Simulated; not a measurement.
# ClF₂HO₂W: trial inputs and their diagnosis

Aim: try 3 inputs for ClF₂HO₂W as typed, read how each ends, and find what has to change.

Program: an electronic-structure code, Gaussian basis. Level of theory: the settings change from run to run. These are calculated values, not measurements.

### Step 1. The geometry

The structure was relaxed beforehand with PBE0-D4 in a triple-zeta def2 set. W takes a core potential in def2 sets; no spin-orbit term is included.

SMILES `[O]=[W]([OH])([F])([F])[Cl]`, 7 atoms, charge 0, spin multiplicity 1.

Atoms are counted from 1 here; the program's logs count them from 0.

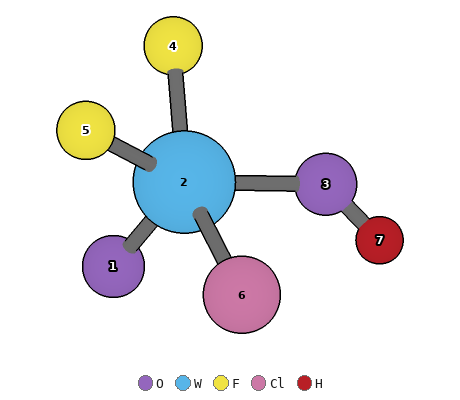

The structure; oxygen purple, tungsten blue, fluorine yellow, chlorine pink, hydrogen red; atoms are numbered from 1 in the order of the file.

### Step 2. Input 1

in.yaml

```yaml
crystal:
  periodic: [false, false, false]
  atoms:
    - {symbol: O, position_ang: [-1.765597, -0.297297, 0.322262]}
    - {symbol: W, position_ang: [-0.249506, 0.041835, -0.303265]}
    - {symbol: O, position_ang: [0.965909, -0.919034, 0.734009]}
    - {symbol: F, position_ang: [0.069017, -1.207581, -1.634124]}
    - {symbol: F, position_ang: [-0.548927, 1.229905, -1.704821]}
    - {symbol: Cl, position_ang: [0.363609, 1.916505, 0.887622]}
    - {symbol: H, position_ang: [1.226795, -0.832432, 1.652616]}
basis:
  gaussian: {orbitals: def2-SVPD, final_grid: {core_spheres: 1, valence_spheres: 1, degree: 1}}
hamiltonian: {xc: {name: PBE}}
output: {forces: true}
```

The run is started by

```sh
$ dft run in.yaml --threads 4 --pin off --events-out ev --progress --plain --max-ram 10444MiB
```

Standard output:

```text
Functional definition: PBE
  name "PBE"
  cite "Perdew, Burke & Ernzerhof, Phys. Rev. Lett. 77, 3865 (1996) doi:10.1103/PhysRevLett.77.3865"
  parent pbe
  parameter kappa = 0.804
  parameter beta = 0.06672455060314922
  exchange = pbe_x(kappa = kappa, mu = beta*pi^2/3)
  correlation = pbe_c(beta = beta)
1396 factors; their error is unknown
mean field evaluation 1: about -23855.5482 eV, gradient 1.1e2 eV
mean field evaluation 2: about -23550.4275 eV, gradient 3.4e2 eV
mean field evaluation 4: about -23870.8297 eV, gradient 5.4e1 eV
mean field evaluation 8: about -23875.9351 eV, gradient 2.4e0 eV
mean field evaluation 16: about -24097.3977 eV, gradient 4.2e1 eV
mean field evaluation 32: about -24165.9333 eV, gradient 2.0e1 eV
mean field evaluation 64: about -24161.6245 eV, gradient 1.4e1 eV
mean field evaluation 96: about -24164.5393 eV, gradient 1.4e1 eV
a density is far from that of the atoms, so the factors are made again for it
1937 factors; integrals over basis functions are off by at most 7.3e-4 eV
mean field evaluation 128: about -24165.8725 eV, gradient 4.3e-4 eV
mean field evaluation 160: about -24060.4071 eV, gradient 8.7e1 eV
mean field evaluation 192: about -24165.8378 eV, gradient 3.2e0 eV
mean field evaluation 224: about -24166.0256 eV, gradient 3.5e0 eV
mean field evaluation 256: about -24164.5248 eV, gradient 2.3e1 eV
mean field evaluation 288: about -24164.5472 eV, gradient 1.4e1 eV
mean field -24166.85731828 eV, -888.1156255627 hartree, gradient 1.5e-5 eV, S^2 0.000000; 11 other end points of the search recorded, 0 dependent functions left out
the calculation of the forces begins
reference -24166.85732242 eV, -888.1156257149 hartree; 33, 33 occupied and 129, 129 virtual orbitals, 1937 factors
Total energy: -24166.85732242 eV, -888.1156257149 hartree
Atom 0 at    -1.765597    -0.297297     0.322262 Å, force   -82.060452    66.472052   115.107953 eV/Å
Atom 1 at    -0.249506     0.041835    -0.303265 Å, force   278.420188   -14.868678  -159.282369 eV/Å
Atom 2 at     0.965909    -0.919034     0.734009 Å, force   -81.862909    52.906544   -28.402228 eV/Å
Atom 3 at     0.069017    -1.207581    -1.634124 Å, force     5.094085     4.152393     1.025940 eV/Å
Atom 4 at    -0.548927     1.229905    -1.704821 Å, force   -27.267844   -45.239841    67.083447 eV/Å
Atom 5 at     0.363609     1.916505     0.887622 Å, force   -77.078666   -60.004695     4.884985 eV/Å
Atom 6 at     1.226795    -0.832432     1.652616 Å, force   -15.244401    -3.417776    -0.417728 eV/Å
Dipole moment:    -3.902194    -0.760758    -0.639650 e Å
```

Run time: 20 s. Hardware: 4 threads of Arm Neoverse V2, shared host; peak memory 0.44 GiB.

Diagnosis: It ended without an error, which proves nothing about the input. The integration grid is far too coarse. Its energy carries the error of the grid. Cure: drop final_grid and take the default grid.

### Step 3. Input 2

in.yaml

```yaml
crystal:
  periodic: [false, false, false]
  atoms:
    - {symbol: O, position_ang: [-1.765597, -0.297297, 0.322262]}
    - {symbol: W, position_ang: [-0.249506, 0.041835, -0.303265]}
    - {symbol: O, position_ang: [0.965909, -0.919034, 0.734009]}
    - {symbol: F, position_ang: [0.069017, -1.207581, -1.634124]}
    - {symbol: F, position_ang: [-0.548927, 1.229905, -1.704821]}
    - {symbol: Cl, position_ang: [0.363609, 1.916505, 0.887622]}
    - {symbol: H, position_ang: [1.226795, -0.832432, 1.652616]}
basis:
  gaussian: {orbitals: LANL2DZ}
total_charge: 1
magnetization: {spin_polarized: true, initial_magnetization: 1}
hamiltonian: {xc: {name: B3LYP5}}
scf: {lower_state_search: light}
```

Launched as before.

Standard output:

```text
Error: <dir> can't be read: No such file or directory (os error 2)
```

It took 0.05 s on 4 threads of Arm Neoverse V2, shared host.

Diagnosis: The program refused the input before any cycle. The line that matters: «<dir> can't be read: No such file or directory (os error 2)» The program finds no basis under the name given. The cure: name a listed orbital basis. The input also asks for charge 1 and multiplicity 2, not those of the species named; set them back first.

### Step 4. Input 3

in.yaml

```yaml
crystal:
  periodic: [false, false, false]
  atoms:
    - {symbol: O, position_ang: [-1.765597, -0.297297, 0.322262]}
    - {symbol: W, position_ang: [-0.249506, 0.041835, -0.303265]}
    - {symbol: O, position_ang: [0.965909, -0.919034, 0.734009]}
    - {symbol: F, position_ang: [0.069017, -1.207581, -1.634124]}
    - {symbol: F, position_ang: [-0.548927, 1.229905, -1.704821]}
    - {symbol: Cl, position_ang: [0.363609, 1.916505, 0.887622]}
    - {symbol: H, position_ang: [1.226795, -0.832432, 1.652616]}
basis:
  gaussian: {orbitals: def2-TZVPD, fitting: {mean_field: def2-universal-jkfit}, point_charges: [{charge: -1.00, position_ang: [5.276, 0.853, -0.642]}]}
total_charge: -2
hamiltonian: {xc: {name: BLYP}}
scf: {lower_state_search: light}
```

Launched as before.

Standard output:

```text
Functional definition: BLYP
  name "BLYP"
  cite "Becke, Phys. Rev. A 38, 3098 (1988) doi:10.1103/PhysRevA.38.3098"
  cite "Lee, Yang & Parr, Phys. Rev. B 37, 785 (1988) doi:10.1103/PhysRevB.37.785"
  parameter beta = 0.0042
  parameter a = 0.04918
  parameter b = 0.132
  parameter c = 0.2533
  parameter d = 0.349
  exchange = b88_x(beta = beta)
  correlation = lyp_c(a = a, b = b, c = c, d = d)
681 factors; integrals over basis functions are off by at most 1.6e0 eV
mean field evaluation 1: about -23871.6148 eV, gradient 9.6e1 eV
mean field evaluation 2: about -23501.4646 eV, gradient 4.0e2 eV
mean field evaluation 4: about -23874.8734 eV, gradient 1.0e2 eV
mean field evaluation 8: about -23894.1284 eV, gradient 2.0e1 eV
mean field evaluation 16: about -23896.1761 eV, gradient 6.4e-1 eV
mean field evaluation 32: about -23896.2276 eV, gradient 2.0e-4 eV
mean field evaluation 64: about -23895.2186 eV, gradient 1.1e1 eV
mean field evaluation 96: about -23896.1722 eV, gradient 5.5e-6 eV
mean field -23896.22762422 eV, -878.1701677453 hartree, gradient 8.1e-6 eV, S^2 0.000000; 10 other end points of the search recorded, 0 dependent functions left out
reference -23896.22791752 eV, -878.1701785240 hartree; 34, 34 occupied and 224, 224 virtual orbitals, 681 factors
Total energy: -23896.22791752 eV, -878.1701785240 hartree
```

Wall time 19 s (4 threads of Arm Neoverse V2, shared host); peak memory 0.46 GiB.

What is wrong: The run converged, but a converged run isn't a right one. The charge is far from anything that the molecule holds. It asks for charge -2; the species has 0. Its energy belongs to another ion. To mend it, type the charge that the molecule really has, and remove the point charge.

### Step 5. How the tries ended

```
input            level      ended                                                    cause    time
    1    PBE/def2-SVPD  converged                   the integration grid is far too coarse    20 s
    2   B3LYP5/LANL2DZ    refused          the program finds no basis under the name given  0.05 s
    3  BLYP/def2-TZVPD  converged  the charge is far from anything that the molecule holds    19 s
```

**Reading.** 2 converged, 1 refused. A refusal costs next to no computing time. The dangerous case is the input that converges on a wrong geometry, charge, spin, basis or grid: often only a look at the input shows it.
